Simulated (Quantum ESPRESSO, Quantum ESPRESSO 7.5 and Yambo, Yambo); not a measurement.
## PbS (Galena): G0W0 on several meshes in Yambo

How does the mesh move the gap of PbS (Galena)?

Program: Quantum ESPRESSO 7.5 and Yambo 5.3.0. Level of theory: PBE and many-body steps on it, plane waves. Results are calculated unless marked as measured.

The database entry behind the starting cell differs from later determinations by our own check (about 0.1 % short), so it need not match the best structure at ambient conditions.

## 1. Set-up

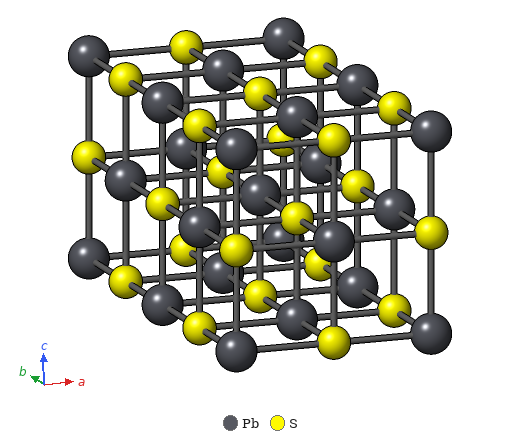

The cell as given, slightly off an axis (lead dark grey, sulfur yellow). 1×2×1 cells are drawn. This picture shows the conventional cell, with its axes. Some periodic images of atoms are drawn too.

Coordinates:

```cif
data_structure
_symmetry_space_group_name_H-M 'Fm-3m'
_symmetry_Int_Tables_number 225
_cell_length_a 5.9315
_cell_length_b 5.9315
_cell_length_c 5.9315
_cell_angle_alpha 90.000
_cell_angle_beta 90.000
_cell_angle_gamma 90.000
_cell_volume 208.69
loop_
_atom_site_label
_atom_site_type_symbol
_atom_site_symmetry_multiplicity
_atom_site_Wyckoff_symbol
_atom_site_fract_x
_atom_site_fract_y
_atom_site_fract_z
_atom_site_occupancy
Pb1 Pb 4 a 0.00000 0.00000 0.00000 1
S1 S 4 b 0.50000 0.00000 0.00000 1
```

The cell and positions come from the Crystallography Open Database and are kept as given unless a step says otherwise. Spin-orbit coupling is left out unless a step names it.

## 2. Empty states on the mesh, 4×4×4 mesh, 629 bands

This step: Quantum ESPRESSO 7.5; DFT, PBE, plane waves, norm-conserving pseudopotentials.

The sums over transitions need many empty states on a uniform mesh; this step solves for them.

Contents of pw.in:

```
&control
  calculation = 'nscf'
  prefix = 'x'
  outdir = 'o'
  pseudo_dir = 'pseudo'
/
&system
  ibrav = 0
  nat = 2
  ntyp = 2
  ecutwfc = 76.0
  nbnd = 629
  force_symmorphic = .true.
/
&electrons
  conv_thr = 1e-9
  electron_maxstep = 80
  diago_full_acc = .true.
  diago_thr_init = 5e-6
/
ATOMIC_SPECIES
  Pb 207.2 Pb.upf
  S 32.06 S.upf
CELL_PARAMETERS angstrom
  0.0000000000 2.9657500000 2.9657500000
  2.9657500000 0.0000000000 2.9657500000
  2.9657500000 2.9657500000 0.0000000000
ATOMIC_POSITIONS crystal
  Pb 0.0000000000 0.0000000000 0.0000000000
  S 0.5000000000 0.5000000000 0.5000000000
K_POINTS automatic
  4 4 4 0 0 0
```

Run with:

```
> OMP_NUM_THREADS=1 mpirun -n 4 pw.x -nk 4 -in pw.in > pw.out
```

Output:

```text
Program PWSCF v.7.5 starts

     This program is part of the open-source Quantum ESPRESSO suite
     for quantum simulation of materials; please cite
         "P. Giannozzi et al., J. Phys.:Condens. Matter 21 395502 (2009);
         "P. Giannozzi et al., J. Phys.:Condens. Matter 29 465901 (2017);
         "P. Giannozzi et al., J. Chem. Phys. 152 154105 (2020);
     in publications or presentations arising from this work. More details at

     Atomic positions and unit cell read from directory:
     o/x.save/

     Message from routine setup:
[...]
63.0714  63.0714  63.9241  65.5833  66.5053  66.5053  67.3584  67.9806
     [... 67 further rows ...]
   292.6337 292.6337 292.6819 292.6819 293.1140 293.2097 293.2097 293.7943
   293.7943 294.2646 295.0124 295.0124 295.2783

          k = 0.3536 0.0000 0.0000 (  3928 PWs)   bands (ev):

     [... further k-points ...]

     highest occupied, lowest unoccupied level (ev):     9.9081   10.2763

     XML data file, pseudopotentials, collected wavefunctions

=------------------------------------------------------------------------------=
   JOB DONE.
=------------------------------------------------------------------------------=
```

Wall time 92 s (4 MPI ranks of Intel Xeon Platinum 8259CL at 2.50GHz (Skylake/Cascade Lake), shared host); peak memory 1.3 GiB; 6.1 min of CPU time.

This step gave:

- gap: 0.3682 eV
- k of the valence top: 0, 0, -0.5
- k of the conduction bottom: 0, 0, -0.5
- least direct gap: 0.3682 eV
- k points computed: 8
- lowest point of the top converged band, above the valence top: 285.1049 eV

On this mesh the gap is 0.368 eV.

The density comes from a self-consistent run that is not shown.

## 3. Conversion and set-up

This step: Yambo 5.3.0; conversion and set-up on PBE, plane waves, norm-conserving pseudopotentials.

The states are converted to the many-body program's format and the q mesh is built.

Run with:

```
> (cd o/x.save; p2y > p2y.log; mv SAVE ../..); yambo > setup.log
```

Output:

```text
 Yambo, version 5.3.0

 [02] CORE Variables Setup
 =========================

  [02.01] Unit cells
  ==================

  Cell kind             :  FCC
  Atoms in the cell     :  Pb  S
  number of Pb atoms    :  1
  number of S  atoms    :  1

  List of atomic masses
  Mass of Pb    :  207.2000
  Mass of S     :  32.06000

  List of atomic coordinates    : [cc]
  Pb1       :  0.000000  0.000000  0.000000  order 1
  S1       :  5.604455  5.604455  5.604455  order 2

  Alat factors          :  5.604455  5.604455  5.604455 [a.u.]
  Direct lattice volume :  352.0710 [a.u.]
[...]
==========================================

 IBZ Q-points                                      :   8
 BZ  Q-points                                      :   64

 K/Q-points units:
 rlu = crystal or reduced units; cc = cartesian coordinates; iku = interal k-units

 Q [1]          [rlu]:  0.000000  0.000000  0.000000
 Q [2]          [rlu]:  0.43103E-17  0.43103E-17  0.25000
 Q [3]          [rlu]: -0.86205E-17 -0.86205E-17 -0.50000
[...]
Q [7]          [rlu]:  0.66086E-16 -0.50000     -0.50000
 Q [8]          [rlu]:  0.250000 -0.500000 -0.250000

  [03.01] X indexes
  =================

   [03.01.01] Sigma indexes
   ========================

 [06] Game Over & Game summary
```

## 4. 4×4×4

Now the one-shot GW correction: screening in the RPA, then the self-energy of the levels asked for.

This step: G0W0 on PBE, plane waves, norm-conserving pseudopotentials.

Contents of gw2.in:

```
HF_and_locXC
gw0
dyson
ppa
em1d
rim_cut
RandQpts= 1000000
RandGvec= 1 RL
EXXRLvcs= 76 Ry
VXCRLvcs= 304 Ry
Chimod= "HARTREE"
% BndsRnXp
 1 | 265 |
%
NGsBlkXp= 17 Ry
% LongDrXp
 1 | 1 | 1 |
%
% GbndRnge
 1 | 265 |
%
DysSolver= "n"
ExtendOut
PPAPntXp= 27.21138 eV
% QPkrange
 3 | 3 | 13 | 16 |
 1 | 1 | 13 | 16 |
%
```

Run with:

```
> OMP_NUM_THREADS=1 mpirun -n 4 yambo -F gw2.in -J gw2 -C gw2 > gw2.log
```

Output:

```text
 Yambo, version 5.3.0

 [02] CORE Variables Setup
 =========================

  [... cell, symmetries and grids as in the set-up ...]

  [02.05] Energies & Occupations
  ==============================

  [X] === General ===
  [X] Electronic Temperature                        :  0.000000  0.000000 [eV K]
  [X] Bosonic    Temperature                        :  0.000000  0.000000 [eV K]
  [X] Finite Temperature mode                       : no
  [X] El. density                                   :  0.53669E+24 [cm-3]
  [X] Fermi Level                                   :  9.908065 [eV]

  [X] === Gaps and Widths ===
  [X] Conduction Band Min                           :  0.368214 [eV]
  [X] Valence Band Max                              :  0.000000 [eV]
  [X] Filled Bands                                  :  14
  [X] Empty Bands                                   :    15   629
  [X] Direct Gap                                    :  0.368214 [eV]
  [X] Direct Gap localized at k                     :  3
  [X] Indirect Gap                                  :  0.368214 [eV]
  [X] Indirect Gap between kpts                     :  3  3
  [X] Last valence band width                       :  3.438853 [eV]
  [X] 1st conduction band width                     :  4.848504 [eV]

 [03] Transferred momenta grid and indexing
 ==========================================

 IBZ Q-points                                      :   8
 BZ  Q-points                                      :   64

 K/Q-points units:
 rlu = crystal or reduced units; cc = cartesian coordinates; iku = interal k-units

 Q [1]          [rlu]:  0.000000  0.000000  0.000000
 Q [2]          [rlu]:  0.43103E-17  0.43103E-17  0.25000
 Q [3]          [rlu]: -0.86205E-17 -0.86205E-17 -0.50000
 Q [4]          [rlu]: -0.33043E-16  0.25000      0.25000
 Q [5]          [rlu]: -0.18562E-16  0.25000      0.50000
 Q [6]          [rlu]: -0.86205E-17  0.25000     -0.25000
 Q [7]          [rlu]:  0.66086E-16 -0.50000     -0.50000
 Q [8]          [rlu]:  0.250000 -0.500000 -0.250000

 [04] Coloumb potential Random Integration (RIM)
 ===============================================

  [04.01] RIM initialization
  ==========================

  * Diagonal components only detected *

  8 x (sBL volume)        :  0.088068 [a.u.]
  sBZ random points       :  1000000
  Points outside the sBZ  :   7987327
  RL volume               :  0.704546 [a.u.]
  Integrated volume       :  0.705664 [a.u.]

  [04.02] RIM integrals
  =====================

  Gamma point sphere radius             :  0.080703 [a.u.]
  Points outside the sphere             :   799513
  [Int_sBZ(q=0) 1/q^2]*(Vol_sBZ)^(-1/3) =:  7.764325
                                 should be <:  7.795600

  Summary of Coulomb integrals for non-metallic bands |Q|[au] RIM/Bare

  Q [1] 0.100000E-4 0.995988 * Q [2] 0.242726 1.066424
  Q [4] 0.280276 1.065091 * Q [6] 0.396371 1.027349
  Q [5] 0.464786 1.020660 * Q [3] 0.485453 1.018022
  Q [7] 0.560553 1.014689 * Q [8] 0.626717 1.011752

 [WARNING] [Xp] User bands 1-265 break level degeneracy

 [05] Dipoles
 ============

  [05.01] Setup: observables and procedures
  =========================================

 [06] Dynamic Dielectric Matrix (PPA)
 ====================================

 [WR./gw2//ndb.pp]---------------------------------------------------------------
  Brillouin Zone Q/K grids (IBZ/BZ)                :    8   64    8   64
  RL vectors                                       :   4909 [WF]
  Coulomb cutoff potential                         : none
  Electronic Temperature                           :  0.000000 [K]
  Bosonic    Temperature                           :  0.000000 [K]
  PPA    diel. fun.  energies                      : Perdew, Burke & Ernzerhof(X)+Perdew, Burke & Ernzerhof(C)
  wavefunctions                                    : Perdew, Burke & Ernzerhof(X)+Perdew, Burke & Ernzerhof(C)
  Global Gauge                                     : length
  X matrix size                                    :   459
  X band range                                     :    1  265
  X e/h energy range                               : -1.000000 -1.000000 [eV]
  X Time ordering                                  : R
  X Hxc Kernel                                     : HARTREE
  X Drude frequency                                :  0.000000  0.000000
  X poles                                          :  100.0000 [o/o]
  RL vectors in the sum                            :   4909
  [r,Vnl] included                                 : yes
  Field direction                                  :  0.577350E-5  0.577350E-5  0.577350E-5
  BZ energy Double Grid                            : no
  BZ energy DbGd points                            : 0
  BZ Q point size factor                           : -1.000000
  X Optical Averaged directions                    : none

 [07] Local Exchange-Correlation + Non-Local Fock
 ================================================

 [VXC] Plane waves :  31283
 [EXS] Plane waves :   3943

 QP @ state[ 1 ] K range:  1  1
 QP @ state[ 1 ] b range:  13  16
 QP @ state[ 2 ] K range:  3  3
 QP @ state[ 2 ] b range:  13  16

 [xc] Functional : Perdew, Burke & Ernzerhof(X)+Perdew, Burke & Ernzerhof(C)
 [xc] LIBXC used to calculate xc functional
  PP Number of Atomic Species                      :  2
  NLCC RL compoments                               :  31283
  PP Number of Atomic Species                      :  2
  NLCC RL compoments                               :  31283

 [xc] E_xc :  -18.16916 [Ha]
      E_xc :  -36.33832 [Ry]

  Local XC kind (lXC) : Perdew, Burke & Ernzerhof(X)+Perdew, Burke & Ernzerhof(C)
  Non-Local XC kind (nlXC) : Hartree-Fock

  Corrections @ K [1] :  [eV]
 <13|nlXC|13> = -15.59522  0.73236E-17 <13|lXC|13> = -12.64450  0.000000
 <14|nlXC|14> = -15.59521  0.11818E-16 <14|lXC|14> = -12.64450  0.000000
 <15|nlXC|15> = -7.033308 -0.96758E-18 <15|lXC|15> = -12.02605  0.000000
 <16|nlXC|16> = -7.033277 -0.13481E-17 <16|lXC|16> = -12.02605  0.000000

  Corrections @ K [3] :  [eV]
 <13|nlXC|13> = -15.82663  0.13984E-16 <13|lXC|13> = -13.03233  0.18882E-15
 <14|nlXC|14> = -15.17322  0.51255E-17 <14|lXC|14> = -13.95007  0.000000
 <15|nlXC|15> = -6.682052  0.72620E-17 <15|lXC|15> = -9.983040 -0.94408E-16
 <16|nlXC|16> = -7.286844  0.26102E-18 <16|lXC|16> = -10.96201  0.94408E-16

 [08] Dyson equation: Newton solver
 ==================================

  [08.01] G0W0 (W PPA)
  ====================

  [  GW  ] Bands range     :    1  265
  [GW/PPA] G damping       :  0.100000 [eV]

  QP @ state[ 1 ] K range:  1  1
  QP @ state[ 1 ] b range:  13  16
  QP @ state[ 2 ] K range:  3  3
  QP @ state[ 2 ] b range:  13  16

   Sc/G bands                                       :    1  265
   Sc/G damping                                     :  0.100000 ev
   Sc bands terminator                              : no
   Sx RL components                                 :   3943

   QP @ state[ 1 ] K range                          :  1  1
   QP @ state[ 1 ] b range                          :  13  16
   QP @ state[ 2 ] K range                          :  3  3
   QP @ state[ 2 ] b range                          :  13  16
   GF energies kind                                 : Perdew, Burke & Ernzerhof(X)+Perdew, Burke & Ernzerhof(C)
   GF WF`s kind                                     : Perdew, Burke & Ernzerhof(X)+Perdew, Burke & Ernzerhof(C)
   Xs energies kind                                 : Perdew, Burke & Ernzerhof(X)+Perdew, Burke & Ernzerhof(C)
   Xs WF`s kind                                     : Perdew, Burke & Ernzerhof(X)+Perdew, Burke & Ernzerhof(C)

 [11] Game Over & Game summary
```

Hardware: 4 MPI ranks.

Numbers from this step:

| Property | Result |
| --- | --- |
| G0W0 gap on the points computed | 0.6850 eV |
| starting gap on the mesh | 0.3682 eV |
| k of the valence top | 0, 0, -0.5 |
| k of the conduction bottom | 0, 0, -0.5 |
| least direct G0W0 gap on the computed points | 0.6850 eV |
| Z at the valence top | 0.7842 |
| Z at the conduction bottom | 0.8078 |

The gap on the mesh goes from 0.37 eV to 0.68 eV, a correction of +0.32 eV.

## 5. Empty states on the mesh, 2×2×2 mesh, 265 bands

This step: Quantum ESPRESSO 7.5; DFT, PBE, plane waves, norm-conserving pseudopotentials.

Edit pw.in of step 2 so:

```diff
@@ -11,3 +11,3 @@
   ecutwfc = 76.0
-  nbnd = 629
+  nbnd = 265
   force_symmorphic = .true.
@@ -31,2 +31,2 @@
 K_POINTS automatic
-  4 4 4 0 0 0
+  2 2 2 0 0 0
```

Run with:

```
> OMP_NUM_THREADS=1 mpirun -n 4 pw.x -nk 4 -in pw.in > pw.out
```

Output:

```text
[banner, memory and clock lines left out]
Program PWSCF v.7.5 starts

     Atomic positions and unit cell read from directory:
     o/x.save/

     Message from routine setup:
     using ibrav=0 with symmetry is DISCOURAGED, use correct ibrav instead

     Message from routine divide_et_impera:
     suboptimal parallelization: some nodes have no k-points

     G-vector sticks info

     bravais-lattice index     =            0
     lattice parameter (alat)  =       7.9259  a.u.
     unit-cell volume          =     352.0710 (a.u.)^3
     number of atoms/cell      =            2
[...]
[... 22 further rows ...]
[...]
160.5390

          k =-0.3536-0.3536 0.3536 (  3906 PWs)   bands (ev):

[...]
[... 22 further rows ...]
[...]
162.6860

          k =-0.7071 0.0000 0.0000 (  3940 PWs)   bands (ev):

[...]
63.2005  65.5408  65.5408  65.7599  66.2308  67.1825  67.7594  67.7594
     [... 22 further rows ...]
   161.3799 161.8432 162.0470 162.0826 162.0826 162.9721 162.9721 163.4744
   163.7120

     highest occupied, lowest unoccupied level (ev):     9.9081   10.2763

     XML data file, pseudopotentials, collected wavefunctions
```

The job ended after 12 s (4 MPI ranks; peak memory 0.51 GiB; 45 s of CPU time).

This step gave:

| Quantity | Value |
| --- | --- |
| gap | 0.3682 eV |
| k of the valence top | 0, 0, -0.5 |
| k of the conduction bottom | 0, 0, -0.5 |
| least direct gap | 0.3682 eV |
| k points computed | 3 |
| lowest point of the top converged band, above the valence top | 150.6310 eV |

On this mesh the gap is 0.368 eV.

(Continued in part 2 of 2.)

[Paths, hosts, dates, memory and timing lines, banners, echoed tables and standing remarks are left out of the program output.]

[Logs are printed without paths, hosts, clocks, repeated set-up lines and the standing remarks that a program may print on its own settings, such as how far it seeks lower states.]

[Runs of the session that timed out or met a known fault of the program may be left out.]

[Hosts, paths, dates, database ids (printed as entryN), source tags and the programs' standing remarks are cut or masked in the printed files.]
